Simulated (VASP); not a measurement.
# HfO2: convergence with the SCF solver and speed settings, part 4 of 4

A convergence test on HfO2: the SCF solver and speed settings. The series runs use PBE. The start is a cell from a database of measured crystal structures.

VASP 6.6.1; PBE; plane waves and PAW (Hf_pv, O).

Still holding for the runs below: Spin-orbit coupling is off here; with elements this heavy it splits and shifts levels by tenths of an eV or more.

So far. Step 17 (Speed settings: LREAL = Auto): Against the first of the series the energy moves by -0.37 meV an atom while the pressure stays within 0.01 GPa, after 16 cycles in 41 s. Step 18 (Speed settings: NSIM = 1): Against the first of the series the energy stays within 0.01 meV an atom and the pressure within 0.01 GPa, after 16 cycles in 24 s.

## 19. Speed settings: NSIM = 8

Input file INCAR:

```
SYSTEM = HfO2
PREC = Accurate
ENCUT = 520
EDIFF = 1E-06
NELM = 100
ISMEAR = -1
SIGMA = 0.05
LREAL = .FALSE.
ALGO = Normal
GGA = PE
NBANDS = 56
LASPH = .TRUE.
LORBIT = 11
LWAVE = .FALSE.
LCHARG = .FALSE.
KPAR = 8
ISIF = 2
NSIM = 8
```

Input file POSCAR:

```
HfO2
1.0
    5.1180000000      0.0000000000      0.0000000000
    0.0000000000      5.1857000000      0.0000000000
   -0.8586630598      0.0000000000      5.2138671406
Hf O
4 8
Direct
    0.2755000000      0.0397000000      0.2080000000
    0.7245000000      0.5397000000      0.2920000000
    0.7245000000      0.9603000000      0.7920000000
    0.2755000000      0.4603000000      0.7080000000
    0.4487000000      0.7581000000      0.4801000000
    0.5513000000      0.2581000000      0.0199000000
    0.5513000000      0.2419000000      0.5199000000
    0.4487000000      0.7419000000      0.9801000000
    0.0742000000      0.3316000000      0.3467000000
    0.9258000000      0.8316000000      0.1533000000
    0.9258000000      0.6684000000      0.6533000000
    0.0742000000      0.1684000000      0.8467000000
```

Input file KPOINTS:

```
Automatic mesh
0
Gamma
5 5 5
0 0 0
```

PAW data sets: Hf_pv and O (PBE family, release 64).

Launch:

```console
> mpirun -np 8 vasp_std
```

The log of the run:

```text
[... set-up lines as in an earlier step ...]
 entering main loop
       N       E                     dE             d eps       ncg     rms          rms(c)
DAV:   1     0.515621140858E+03    0.51562E+03   -0.51323E+04  4368   0.157E+03
DAV:   2    -0.117515280807E+03   -0.63314E+03   -0.61768E+03  5824   0.383E+02
DAV:   3    -0.143544299621E+03   -0.26029E+02   -0.25959E+02  5200   0.730E+01
DAV:   4    -0.143805259822E+03   -0.26096E+00   -0.26079E+00  6032   0.811E+00
[...]
DAV:  14    -0.122028605766E+03   -0.49242E-05   -0.17548E-05  5424   0.206E-02    0.233E-02
DAV:  15    -0.122028606946E+03   -0.11801E-05   -0.13700E-06  3760   0.575E-03    0.143E-02
DAV:  16    -0.122028606578E+03    0.36795E-06   -0.27266E-07  3136   0.266E-03
   1 F= -.12202861E+03 E0= -.12202861E+03  d E =-.133240E-10
```

It took 28 s on 8 MPI ranks of Intel Xeon 6975P-C (Granite Rapids), shared host; peak memory 3.4 GiB; 3.5 min of CPU time.

OUTCAR, selected parts (step 19):

```text
  Total        2.3317367      1.7081668      2.8476497      0.0000000      0.0000000      0.2307539
  in kB       26.9974320     19.7775835     32.9708020      0.0000000      0.0000000      2.6717263
  external PRESSURE =      26.5819392 kB  Pullay stress =       0.0000000 kB

 POSITION                                       TOTAL-FORCE (eV/Angst)
 -----------------------------------------------------------------------------------
      1.23141      0.20587      1.08448         0.159386      0.017554      0.030342
      3.45726      2.79872      1.52245        -0.159386      0.017554     -0.030342
      3.02793      4.97983      4.12938        -0.159386     -0.017554     -0.030342
      0.80208      2.38698      3.69142         0.159386     -0.017554      0.030342
      1.88420      3.93128      2.50318        -0.114133     -0.031538     -0.078738
      2.80447      1.33843      0.10376         0.114133     -0.031538      0.078738
      2.37513      1.25442      2.71069         0.114133      0.031538      0.078738
      1.45487      3.84727      5.11011        -0.114133      0.031538     -0.078738
      0.08206      1.71958      1.80765        -0.403978      0.180231     -0.117906
      4.60661      4.31243      0.79929         0.403978      0.180231      0.117906
      4.17728      3.46612      3.40622         0.403978     -0.180231      0.117906
     -0.34727      0.87327      4.41458        -0.403978     -0.180231     -0.117906
 -----------------------------------------------------------------------------------
    total drift:                                0.000000     -0.000000      0.000000

  FREE ENERGIE OF THE ION-ELECTRON SYSTEM (eV)
  ---------------------------------------------------
  free  energy   TOTEN  =      -122.0286065778 eV

  energy  without entropy=     -122.0286065778  energy(sigma->0) =     -122.02860658

[... 2 parts as in an earlier step ...]

[... 1 further part left out ...]
[key lines of the parts left out:]
E-fermi :   4.2173
```

Against the first of the series the energy stays within 0.01 meV an atom and the pressure within 0.01 GPa, after 16 cycles in 28 s.

## 20. Speed settings: ALGO = Fast

Changes to INCAR since step 19:

```diff
@@ -8,3 +8,3 @@
 LREAL = .FALSE.
-ALGO = Normal
+ALGO = Fast
 GGA = PE
@@ -17,2 +17 @@
 ISIF = 2
-NSIM = 8
```

POSCAR is that of step 19.

KPOINTS is that of step 19.

Launch:

```console
> mpirun -np 8 vasp_std
```

The log of the run:

```text
[... set-up lines as in an earlier step ...]
 entering main loop
       N       E                     dE             d eps       ncg     rms          rms(c)
[... 18 cycles as in an earlier step ...]
   1 F= -.12202861E+03 E0= -.12202861E+03  d E =-.222053E-10
```

Run time: 29 s. Hardware: 8 MPI ranks; peak memory 3.2 GiB; 3.7 min of CPU time.

Parts of OUTCAR (step 20):

```text
[... 6 parts as in an earlier step ...]

[... 1 further part left out ...]
[key lines of the parts left out:]
E-fermi :   4.1908
```

Against the first of the series the energy stays within 0.01 meV an atom and the pressure within 0.01 GPa, after 18 cycles in 29 s.

## 21. Speed settings: ISYM = 0

Changes to INCAR since step 20:

```diff
@@ -8,3 +8,3 @@
 LREAL = .FALSE.
-ALGO = Fast
+ALGO = Normal
 GGA = PE
@@ -17 +17,2 @@
 ISIF = 2
+ISYM = 0
```

POSCAR is that of step 20.

KPOINTS is that of step 20.

Launch:

```console
> mpirun -np 8 vasp_std
```

The log of the run:

```text
[... set-up lines as in an earlier step ...]
 entering main loop
       N       E                     dE             d eps       ncg     rms          rms(c)
DAV:   1     0.572179891531E+03    0.57218E+03   -0.50331E+04  7056   0.157E+03
DAV:   2    -0.108505701185E+03   -0.68069E+03   -0.66065E+03  8888   0.408E+02
DAV:   3    -0.143325695885E+03   -0.34820E+02   -0.34678E+02  8176   0.844E+01
DAV:   4    -0.143800374034E+03   -0.47468E+00   -0.47380E+00  8920   0.107E+01
[...]
DAV:  14    -0.122028605115E+03   -0.43874E-05   -0.17318E-05  9016   0.210E-02    0.470E-02
DAV:  15    -0.122028606936E+03   -0.18207E-05   -0.24323E-06  6752   0.729E-03    0.104E-02
DAV:  16    -0.122028606641E+03    0.29442E-06   -0.20273E-07  5016   0.230E-03
   1 F= -.12202861E+03 E0= -.12202861E+03  d E =-.649360E-10
```

Wall time 41 s (8 MPI ranks); peak memory 3.9 GiB.

Parts of OUTCAR (step 21):

```text
  Total        2.3327500      1.7096189      2.8490581     -0.0000214      0.0000085      0.2306330
  in kB       27.0091644     19.7943958     32.9871094     -0.0002475      0.0000986      2.6703271
  external PRESSURE =      26.5968899 kB  Pullay stress =       0.0000000 kB

 POSITION                                       TOTAL-FORCE (eV/Angst)
 -----------------------------------------------------------------------------------
      1.23141      0.20587      1.08448         0.159403      0.017551      0.030342
      3.45726      2.79872      1.52245        -0.159403      0.017552     -0.030342
      3.02793      4.97983      4.12938        -0.159402     -0.017551     -0.030342
      0.80208      2.38698      3.69142         0.159403     -0.017552      0.030342
      1.88420      3.93128      2.50318        -0.114115     -0.031566     -0.078732
      2.80447      1.33843      0.10376         0.114114     -0.031568      0.078731
      2.37513      1.25442      2.71069         0.114115      0.031566      0.078733
      1.45487      3.84727      5.11011        -0.114114      0.031567     -0.078732
      0.08206      1.71958      1.80765        -0.403972      0.180238     -0.117868
      4.60661      4.31243      0.79929         0.403972      0.180238      0.117867
      4.17728      3.46612      3.40622         0.403972     -0.180238      0.117868
     -0.34727      0.87327      4.41458        -0.403972     -0.180238     -0.117867
 -----------------------------------------------------------------------------------
    total drift:                                0.000001     -0.000000      0.000001

  energy  without entropy=     -122.0286066411  energy(sigma->0) =     -122.02860664

[... 2 parts as in an earlier step ...]

[... 2 further parts left out ...]
[key lines of the parts left out:]
E-fermi :   4.1346
```

Against the first of the series the energy stays within 0.01 meV an atom and the pressure within 0.01 GPa, after 16 cycles in 41 s.

## 22. Speed settings: PREC = Normal

Changes to INCAR since step 21:

```diff
@@ -1,3 +1,3 @@
 SYSTEM = HfO2
-PREC = Accurate
+PREC = Normal
 ENCUT = 520
@@ -17,2 +17 @@
 ISIF = 2
-ISYM = 0
```

POSCAR is that of step 21.

KPOINTS is that of step 21.

Launch:

```console
> mpirun -np 8 vasp_std
```

The log of the run:

```text
[... set-up lines as in an earlier step ...]
 entering main loop
       N       E                     dE             d eps       ncg     rms          rms(c)
DAV:   1     0.572091288533E+03    0.57209E+03   -0.50326E+04  4368   0.157E+03
DAV:   2    -0.108349424078E+03   -0.68044E+03   -0.65918E+03  5544   0.408E+02
DAV:   3    -0.143324614073E+03   -0.34975E+02   -0.34826E+02  5064   0.845E+01
DAV:   4    -0.143800499844E+03   -0.47589E+00   -0.47504E+00  5504   0.107E+01
[...]
DAV:  14    -0.122028891548E+03   -0.43807E-05   -0.17054E-05  5544   0.209E-02    0.472E-02
DAV:  15    -0.122028893362E+03   -0.18133E-05   -0.24119E-06  4224   0.726E-03    0.104E-02
DAV:  16    -0.122028893070E+03    0.29129E-06   -0.20311E-07  3096   0.231E-03
   1 F= -.12202889E+03 E0= -.12202889E+03  d E =-.114713E-10
```

The job ended after 18 s (8 MPI ranks; peak memory 2.6 GiB).

From OUTCAR (step 22):

```text
  Total        2.3338354      1.7090913      2.8501318      0.0000000      0.0000000      0.2302435
  in kB       27.0217311     19.7882876     32.9995412      0.0000000      0.0000000      2.6658176
  external PRESSURE =      26.6031867 kB  Pullay stress =       0.0000000 kB

 POSITION                                       TOTAL-FORCE (eV/Angst)
 -----------------------------------------------------------------------------------
      1.23141      0.20587      1.08448         0.159362      0.017634      0.030301
      3.45726      2.79872      1.52245        -0.159362      0.017634     -0.030301
      3.02793      4.97983      4.12938        -0.159362     -0.017634     -0.030301
      0.80208      2.38698      3.69142         0.159362     -0.017634      0.030301
      1.88420      3.93128      2.50318        -0.114428     -0.031806     -0.077405
      2.80447      1.33843      0.10376         0.114428     -0.031806      0.077405
      2.37513      1.25442      2.71069         0.114428      0.031806      0.077405
      1.45487      3.84727      5.11011        -0.114428      0.031806     -0.077405
      0.08206      1.71958      1.80765        -0.404251      0.180964     -0.117086
      4.60661      4.31243      0.79929         0.404251      0.180964      0.117086
      4.17728      3.46612      3.40622         0.404251     -0.180964      0.117086
     -0.34727      0.87327      4.41458        -0.404251     -0.180964     -0.117086
 -----------------------------------------------------------------------------------
    total drift:                                0.000000     -0.000000      0.000000

  FREE ENERGIE OF THE ION-ELECTRON SYSTEM (eV)
  ---------------------------------------------------
  free  energy   TOTEN  =      -122.0288930703 eV

  energy  without entropy=     -122.0288930703  energy(sigma->0) =     -122.02889307

[... 2 parts as in an earlier step ...]

[... 1 further part left out ...]
[key lines of the parts left out:]
E-fermi :   4.2250
```

Against the first of the series the energy moves by -0.02 meV an atom while the pressure stays within 0.01 GPa, after 16 cycles in 18 s.

## 23. Speed settings: LPLANE off

Changes to INCAR since step 22:

```diff
@@ -1,3 +1,3 @@
 SYSTEM = HfO2
-PREC = Normal
+PREC = Accurate
 ENCUT = 520
@@ -17 +17,2 @@
 ISIF = 2
+LPLANE = .FALSE.
```

POSCAR is that of step 22.

KPOINTS is that of step 22.

Launch:

```console
> mpirun -np 8 vasp_std
```

The log of the run:

```text
[... set-up lines as in an earlier step ...]
 entering main loop
       N       E                     dE             d eps       ncg     rms          rms(c)
[... 16 cycles as in an earlier step ...]
   1 F= -.12202861E+03 E0= -.12202861E+03  d E =-.114718E-10
```

The job ended after 27 s (8 MPI ranks; peak memory 3.2 GiB).

From OUTCAR (step 23):

```text
[... 6 parts as in an earlier step ...]

[... 1 further part left out ...]
[key lines of the parts left out:]
E-fermi :   4.2251
```

Against the first of the series the energy stays within 0.01 meV an atom and the pressure within 0.01 GPa, after 16 cycles in 27 s.

## 24. The speed settings series as a table

This step: convergence of PBE results with the speed; plane waves and PAW (VASP 6.6.1).

Derived from the runs above.

Differences are taken from the run with PREC = Normal. Results of the series, by row:

| setting | status | energy less the reference (meV/atom) | pressure (GPa) | largest force difference (meV/Å) | gap (eV) | SCF cycles | wall time (s) |
| --- | --- | --- | --- | --- | --- | --- | --- |
| KPAR = 1, NCORE = 1 | converged | 0.02387 | 2.66 | 1.327 | 4.165 | 16 | 28 |
| KPAR = 1, NCORE = 2 | converged | 0.02387 | 2.66 | 1.327 | 4.165 | 16 | 28 |
| KPAR = 1, NCORE = 8 | converged | 0.02387 | 2.66 | 1.327 | 4.165 | 16 | 30 |
| KPAR = 2, NCORE = 1 | converged | 0.02387 | 2.66 | 1.327 | 4.165 | 16 | 25 |
| KPAR = 2, NCORE = 4 | converged | 0.02387 | 2.66 | 1.327 | 4.165 | 16 | 24 |
| KPAR = 8, NCORE = 1 | converged | 0.02387 | 2.66 | 1.327 | 4.165 | 16 | 29 |
| LREAL = Auto | converged | -0.3424 | 2.656 | 3.414 | 4.165 | 16 | 41 |
| NSIM = 1 | converged | 0.02387 | 2.661 | 1.329 | 4.165 | 16 | 24 |
| NSIM = 8 | converged | 0.02387 | 2.658 | 1.333 | 4.165 | 16 | 28 |
| ALGO = Fast | converged | 0.02388 | 2.664 | 1.327 | 4.165 | 18 | 29 |
| ISYM = 0 | converged | 0.02387 | 2.66 | 1.328 | 4.165 | 16 | 41 |
| PREC = Normal | converged | 0 | 2.66 | 0 | 4.165 | 16 | 17.6 |
| LPLANE = .FALSE. | converged | 0.02387 | 2.66 | 1.327 | 4.165 | 16 | 27 |

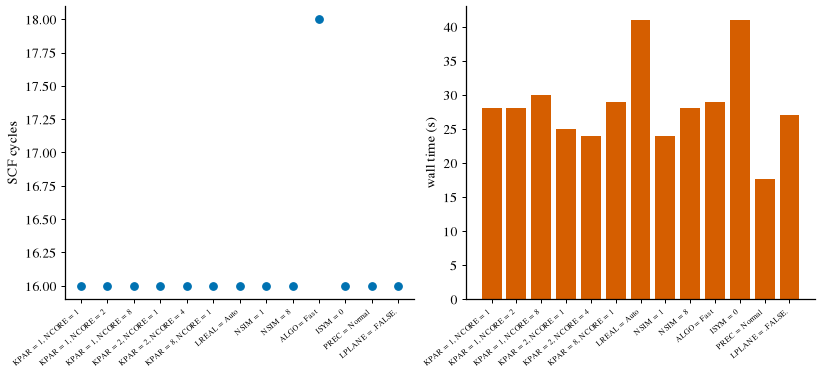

The SCF cycles and the wall time by setting.

## 25. Outcome

```yaml
fewest_scf_cycles: ALGO = Normal (16)
most_scf_cycles_among_converged_runs: IMIX = 1, AMIX = 0.2 (41)
spread_of_the_pressure_over_the_scf_solver: 0.0150 GPa
spread_of_the_energy_over_the_scf_solver: 2.5e-4 meV/atom
fastest_of_the_speed_settings: PREC = Normal (18 s)
slowest_of_the_speed_settings: LREAL = Auto (41 s)
spread_of_the_pressure_over_the_speed_settings: 0.00811 GPa
spread_of_the_energy_over_the_speed_settings: 0.366 meV/atom
```

**Reading.** All SCF solvers that converged agree within 0.05 meV an atom. No setting beats the 35 s of ALGO = Normal by a fifth or more; the slowest converged run is IMIX = 1, AMIX = 0.2, at 63 s. On a shared host such times are rough. Among the speed settings, LREAL = Auto moves the energy most against PREC = Normal (-0.3 meV an atom, 3.4 meV/Å in forces). No setting beats the 18 s of PREC = Normal by a fifth or more; the slowest converged run is LREAL = Auto, at 41 s. On a shared host such times are rough.

[Lines on the potential files, build, host, timing and source positions are cut from VASP's logs without a mark.]

[Logs are printed without paths, hosts, clocks, repeated set-up lines and the standing remarks that a program may print on its own settings, such as how far it seeks lower states.]

[Hosts, paths, dates, database ids (printed as entryN), source tags and the programs' standing remarks are cut or masked in the printed files.]

[A measured line is paired with the nearest computed mode of its activity, which favours agreement.]

[In band tables of VASP the shares of atoms and orbitals are scaled to a sum of 1 inside the atoms' spheres.]
